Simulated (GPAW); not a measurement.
Consider LiPd (P-6m2).

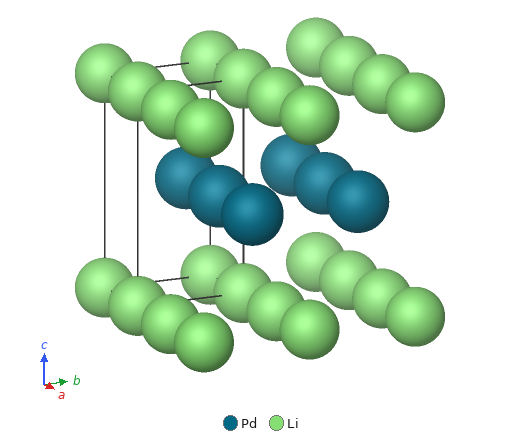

The structure (palladium blue, lithium green). 3×2×1 cells are drawn. Some periodic images of atoms are drawn too.

```xyz
2
Lattice="2.7673 0.0000 0.0000 -1.3837 2.3966 0.0000 0.0000 0.0000 4.1306" Properties=species:S:1:pos:R:3 pbc="T T T"
Pd    0.0000    1.5977    2.0653
Li    0.0000    0.0000    0.0000
```

Absorber: atom 2, with 6 Pd at 2.61 Å and 6 Li at 2.77 Å (anticuboctahedral, as in hcp, site symmetry -6m2). Method: GPAW, LDA, excited-electron core hole (neutral cell), 24-atom cell with 6.9 Å between holes, 3×3×3 k points, dipole transitions, Gaussian full width 0.9 eV up to 4 eV, rising linearly to 3.5 eV at 25 eV.

Question: Where do the maxima of the Li K edge fall?

Main maxima up to 24 eV above the zero (height): 1.0 eV (1.65), 2.8 eV (0.89), 6.4 eV (1.40), 7.6 eV (1.42), 10.7 eV (1.83) and 15.0 eV (0.75). A K edge sees empty p states on the absorber. The total-energy difference is 56.34 eV. One term is added: -3.34 eV, since the hole is spin-paired here and a spin-polarised one costs that much less in the free atom (computed apart). The photon energy is then 53.00 eV. The tabulated edge of the element is 54.7 eV. The functional leaves an error in such absolute values: in the free atom LDA prices this hole 1.0 eV below PBE (computed apart), and PBE is itself good to a few eV.

The Li K spectrum (energy from the lowest empty level; intensity scaled to a mean of 1 over the first 20 eV; polarised curves are means over the symmetry-equivalent atoms):

```
E (eV)  isotropic  ε ⊥ c  ε ∥ c
  -2.0       0.00   0.00   0.00
  -0.5       0.08   0.10   0.03
   1.0       1.65   1.98   0.99
   2.5       0.84   0.80   0.93
   4.0       0.61   0.63   0.57
   5.5       0.85   0.90   0.76
   7.0       1.37   1.40   1.31
   8.5       1.25   1.28   1.20
  10.0       1.55   1.38   1.88
  11.5       1.58   1.59   1.57
  13.0       0.87   0.78   1.07
  14.5       0.73   0.70   0.80
  16.0       0.68   0.63   0.79
  17.5       0.64   0.71   0.50
  19.0       0.64   0.74   0.43
  20.5       0.56   0.61   0.47
  22.0       0.51   0.52   0.47
  23.5       0.47   0.48   0.44
  25.0       0.46   0.43   0.51
  26.5       0.49   0.43   0.62
  28.0       0.53   0.48   0.64
  29.5       0.59   0.54   0.69
  31.0       0.63   0.60   0.70
```

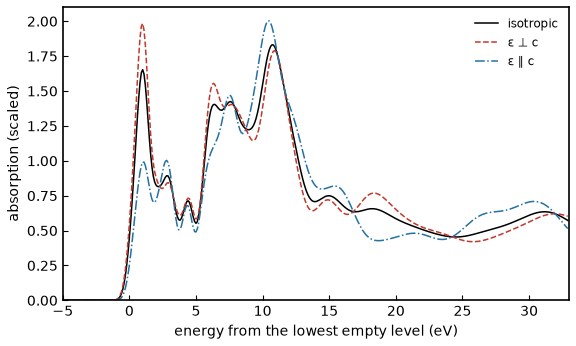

The Li K edge.

The mesh is coarse (0.30 Å⁻¹ between points), so small maxima may be mesh ripples. The structure is a published determination, not relaxed.

Run times and hardware (GPAW, LDA, LiPd, cutoff 500 eV), all on 4 MPI ranks of Arm Neoverse V1, shared host:

| run | atoms | k-mesh | spectrum's k-mesh | empty bands | core hole | wall time |
| --- | --- | --- | --- | --- | --- | --- |
| SCF | 2 | 10×10×6 | – | – | – | 7 s |
| core-level spectrum | 24 | 3×3×3 | 3×3×3 | 258 | XCH | 5.6 min |

[Banner, clock and machine lines of the logs are left out without a mark of their own.]

[Logs are printed without paths, hosts, clocks, repeated set-up lines and the standing remarks that a program may print on its own settings, such as how far it seeks lower states.]

[Hosts, paths, dates, database ids (printed as entryN), source tags and the programs' standing remarks are cut or masked in the printed files.]

[Lists of maxima count a maximum above −3 eV only where it reaches 4 % of the highest in the window and stands out from its surroundings by 2 % of it (1.5 % where it reaches 55 %); shoulders and weaker maxima are passed over, and of the rest the first, up to two pre-edge ones and the few strongest are named.]
